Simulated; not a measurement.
# Migration path: V_F in BaLiF₃

An F vacancy in BaLiF₃ (Pm3̄m), in a supercell of 135 atoms with charge +1. A path for an F atom between two relaxed sites was found by the nudged elastic band method with three images, the highest of which climbs to the saddle (PBEsol). Points are images; the line only guides the eye.

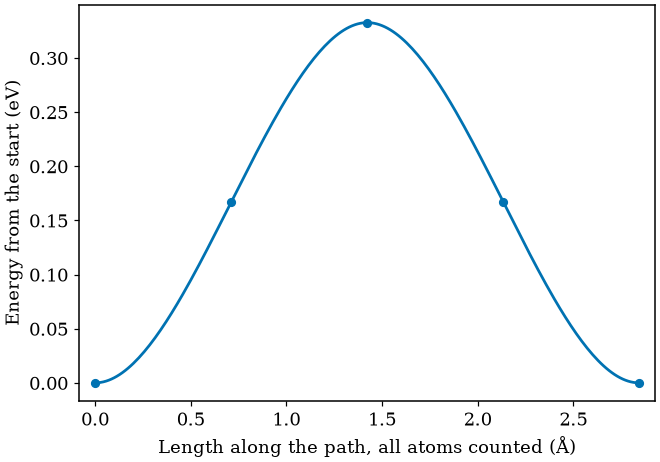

The barrier is 0.33 eV, the same both ways to within 0.01 eV. At the highest image the moving F atom is 1.79 Å from its nearest neighbour, a Li atom, against 1.94 Å at the start. With an assumed attempt frequency of 10¹³ per second, that means about 2.6 × 10⁷ hops per second at 300 K. No image-charge correction is applied; it largely cancels along a path at fixed charge. The host's structure is taken as given; whether BaLiF₃ has it at room conditions isn't tested.

Values given without a source come from calculations.

The run (nudged elastic band, PBEsol, Ba27Li27F80, 134 atoms, charge +1, k-mesh 1×1×1, cutoff 420 eV) took 16 s on 1 × NVIDIA GB200 (shared by up to 2 runs) with 32 threads of Arm Neoverse V2, shared host.
